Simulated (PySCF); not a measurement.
**Energy of Rh along an even scaling of the cell**

System: Rh (Fm-3m, 1 atom in the cell).
Method: Kohn-Sham DFT of a periodic cell in Gaussian orbitals, PBEsol, DZVP-MOLOPT-SR/GTH-PBE, no spin polarisation (PySCF 2.14.0).

The 7 runs differ only in the geometry, by an even scaling of the cell at fixed fractional positions. The structure derives from an entry of the Crystallography Open Database.

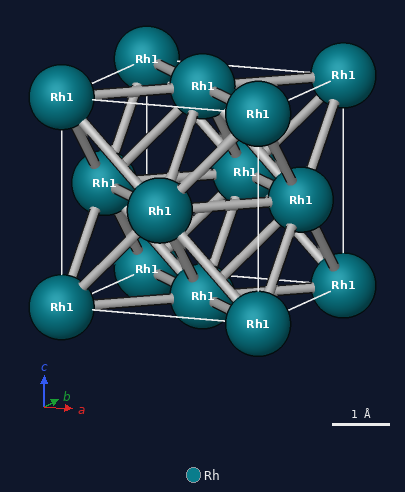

Figure 1. The structure of run 4 (ball-and-stick view of the cell 4 times as large as that of the calculation, set on its symmetry axes, seen slightly off an axis; atoms are numbered from 1 in the order of the input). An atom can appear more than once, as a periodic image.

### Input of run 4
```python
import json
import numpy as np
from pyscf.pbc import gto, scf, dft, df

cell = gto.Cell()
cell.basis = 'DZVP-MOLOPT-SR-GTH-q17'
cell.pseudo = 'GTH-PBE-q17'
cell.fromfile('Rh.cif')
cell.ke_cutoff = 94  # hartree
cell.exp_to_discard = 0.02
cell.precision = 1e-08
cell.space_group_symmetry = True
cell.symmorphic = False
cell.max_memory = 5880  # MB
cell.verbose = 4
cell.build()

res = {}
kpts = cell.make_kpts([4, 4, 4], space_group_symmetry=True, time_reversal_symmetry=True)
cell.space_group_symmetry = False  # the mesh holds the operations; no search on the supercells of the integral code
mf = dft.KRKS(cell, kpts, xc='pbesol')
mf = mf.multigrid_numint()
mf = mf.smearing(sigma=0.00183747, method='fermi')  # hartree
mf.conv_tol = 1e-07
mf.max_cycle = 60

mf.kernel()
res.update(converged=bool(mf.converged), e_tot=mf.e_tot, nelec=cell.nelectron, nao=cell.nao, mesh=list(map(int, cell.mesh)), a=cell.lattice_vectors().tolist(), coords=cell.atom_coords().tolist(),
           mo_energy=[np.real(x).tolist() for x in mf.mo_energy], mo_occ=[np.real(x).tolist() for x in mf.mo_occ])
res.update(e_free=mf.e_free, e_zero=mf.e_zero)
res.update(kpts=kpts.kpts_scaled_ibz.tolist(), weights=kpts.weights_ibz.tolist())
res['parts'] = {k: float(np.real(v)) for k, v in mf.scf_summary.items() if np.isscalar(v)}
json.dump(res, open('results.json', 'w'))
if not mf.converged:
    raise SystemExit('SCF not converged')

print('levels (eV)')
for i, kp in enumerate(res['kpts'][:40]):
    print('k %7.4f %7.4f %7.4f  ' % tuple(kp), ' '.join('%.3f' % (x * 27.211386) for x in res['mo_energy'][i][:14]))

mf = mf.to_khf()  # unfold to the whole mesh
kpts = mf.kpts
# Mulliken populations
dm, s = np.asarray(mf.make_rdm1()), np.asarray(mf.get_ovlp())
sites = cell.aoslice_by_atom()[:, 2:]
tot = np.einsum('kij,kji->i', dm, s).real / len(kpts)
res['mulliken'] = [cell.atom_charge(i) - tot[a0:a1].sum() for i, (a0, a1) in enumerate(sites)]
print('Mulliken charges', np.round(res['mulliken'], 5))
res['done'] = True
json.dump(res, open('results.json', 'w'))
```

### File Rh.cif of run 4
```
data_Rh
_cell_length_a 2.68396521
_cell_length_b 2.68396521
_cell_length_c 2.68396521
_cell_angle_alpha 60.00000000
_cell_angle_beta 60.00000000
_cell_angle_gamma 60.00000000
_space_group_name_H-M_alt 'P1'
_space_group_name_Hall 'P 1'
_space_group_IT_number 1
loop_
_space_group_symop_operation_xyz
'x,y,z'
loop_
_atom_site_label
_atom_site_type_symbol
_atom_site_symmetry_multiplicity
_atom_site_Wyckoff_symbol
_atom_site_fract_x
_atom_site_fract_y
_atom_site_fract_z
_atom_site_occupancy
Rh1 Rh 1 a 0.0000000000 0.0000000000 0.0000000000 1
```

Command:
```bash
OMP_NUM_THREADS=4 python -u run.py > log
```

Lattice vectors (Å) and fractional positions of run 4:
```
   0.000000    1.897850    1.897850
   1.897850    0.000000    1.897850
   1.897850    1.897850    0.000000
Rh  0.000000  0.000000  0.000000
```

Run 5 has the same physical settings and fractional positions; its lattice vectors (Å) are:
```
   0.000000    1.910419    1.910419
   1.910419    0.000000    1.910419
   1.910419    1.910419    0.000000
```

### Results, with one run withheld

| run | volume per atom (Å³) | free energy per atom, from the lowest run given (meV) |
| --- | --- | --- |
| 1 | 12.851 | 16.98 |
| 2 | 13.125 | 2.61 |
| 3 | 13.398 | 0.00 |
| 4 | 13.671 | 7.47 |
| 5 | 13.945 | ? |
| 6 | 14.218 | 49.36 |
| 7 | 14.492 | 81.46 |

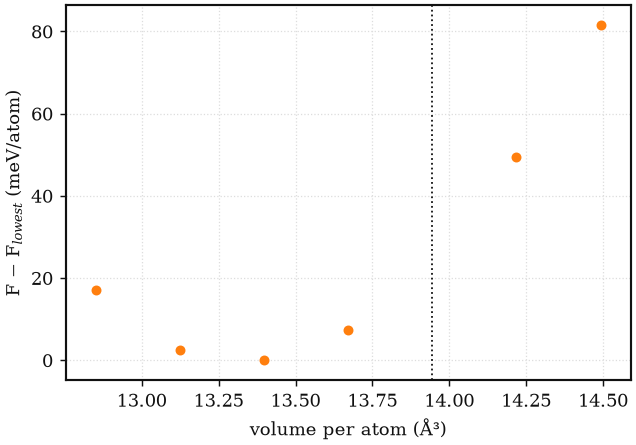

Figure 2. Free energy per atom of the runs given; the dotted line marks run 5.

What should run 5 give?

A cubic polynomial in V^(−2/3) (the Birch–Murnaghan form), fitted to the 6 runs given, misses them by at most 0.09 meV per atom. With x = V^(−2/3) − 0.17546 Å⁻², it reads F = 4.8801 − 4337.6 x + 8.832e+05 x² + 2.2482e+06 x³ (meV per atom). At run 5 it gives 24.41 meV per atom, and the run itself gives 24.37. The fit has its minimum at 13.328 Å³ per atom, where V d²F/dV² gives 304 GPa: the bulk modulus at this level, since symmetry fixes the shape and the positions.

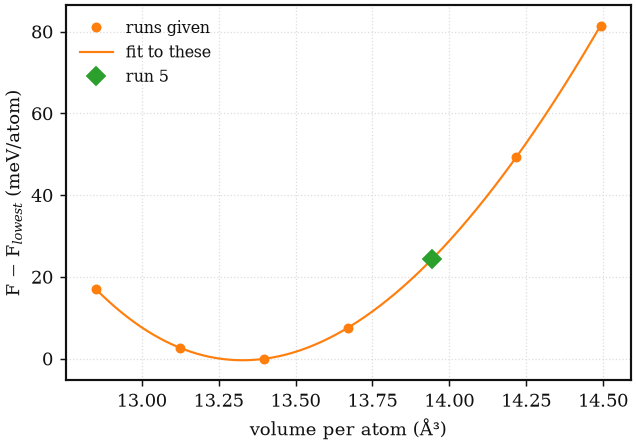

Figure 3. The fit and the withheld run.

### Output, shortened to warnings, some set-up lines, iterations and results (run 5)
```
k-points in IBZ                         weights
[...]
cycle= 1 E= -109.990789706523  delta_E= -0.0447  |g|= 2.05  |ddm|= 16.6
cycle= 2 E= -109.790474637521  delta_E=  0.2  |g|= 2.44  |ddm|=   20
cycle= 3 E= -110.268032824231  delta_E= -0.478  |g|= 0.0396  |ddm|= 10.5
cycle= 4 E= -110.268090770227  delta_E= -5.79e-05  |g|= 0.0138  |ddm|= 0.186
cycle= 5 E= -110.268105081435  delta_E= -1.43e-05  |g|= 0.000756  |ddm|= 0.0677
cycle= 6 E= -110.268105128252  delta_E= -4.68e-08  |g|= 1.35e-06  |ddm|= 0.00373
    sigma = 0.00183747  Optimized mu = 0.834457168221  entropy = 0.00154549732026
nelec by numeric integration = 16.999999999999964
    Total E(T) = -110.268105128156  Free energy = -110.26810796796  E0 = -110.268106548058
Extra cycle  E= -110.268105128156  delta_E= 9.61e-11  |g|= 5.81e-07  |ddm|= 1.27e-05
converged SCF energy = -110.268105128156
levels (eV)
k  0.0000  0.0000  0.0000   -60.370 -25.070 -25.070 -25.070 14.442 19.495 19.495 19.495 21.598 21.598 45.227 51.487 51.487 51.487
k  0.5000  0.5000 -0.0000   -60.244 -25.724 -25.326 -25.326 16.242 16.631 23.126 23.560 23.560 25.832 34.773 37.956 37.956 46.612
k  0.5000  0.5000  0.5000   -60.278 -25.764 -25.167 -25.167 16.415 19.426 19.426 23.150 23.150 23.156 31.076 46.036 48.061 48.061
k  0.7500  0.5000  0.2500   -60.244 -25.527 -25.527 -25.333 17.535 18.745 18.745 21.386 23.563 32.405 32.405 34.260 35.582 58.039
k  0.7500  0.7500 -0.0000   -60.306 -25.407 -25.199 -25.199 16.826 17.896 20.605 21.111 21.111 22.320 44.415 44.415 47.749 48.319
k  0.7500  0.7500  0.2500   -60.260 -25.646 -25.349 -25.247 17.211 18.148 19.970 21.051 23.268 26.778 32.834 39.606 42.597 48.270
k  0.7500  0.7500  0.5000   -60.276 -25.569 -25.365 -25.168 18.099 18.661 19.069 20.694 21.484 25.549 37.174 37.190 49.313 50.352
k  0.7500  0.7500  0.7500   -60.322 -25.422 -25.119 -25.119 16.267 19.313 19.861 19.861 21.759 21.759 39.627 48.314 52.123 52.123
Mulliken charges [-0.]
```

Notes: Points of doubt noted for this run: coarse mesh. The k-point mesh is coarse for a cell of this size, so the results may not be converged.

Time and hardware: 7 timed runs behind this needed 24 to 30 s of wall time each (median 28 s), on 4 threads of Arm Neoverse V1. The hosts were shared, so the times are rough.
